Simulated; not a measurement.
# Counting the atoms in a cell of HfPbO₃

HfPbO₃, cubic, space group Pm3̄m (No. 221); a = 4.119 Å. This is the relaxed structure, by PBEsol.

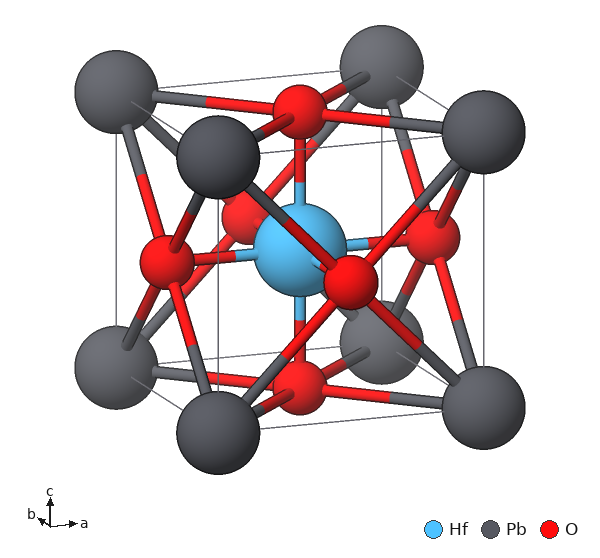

The picture shows more atoms than one cell owns: a corner is shared by eight cells, an edge by four and a face by two. That gives:

```
element        place  drawn  share of each  atoms
     Hf       inside      1              1      1
     Pb  at a corner      8            1/8      1
      O    on a face      6            1/2      3
```

So the cell holds 1 Hf, 1 Pb and 3 O, which is one formula unit of HfPbO₃.

Its volume is 69.88 Å³ and the atoms in it weigh 433.69 u, so the density is 433.69 × 1.6605 / 69.88 = 10.31 g/cm³.

The run (cell relaxation, PBEsol, HfPbO3, 5 atoms, k-mesh 6×6×6, cutoff 420 eV) took 4.8 s on 8 threads of Arm Neoverse V1, shared host.
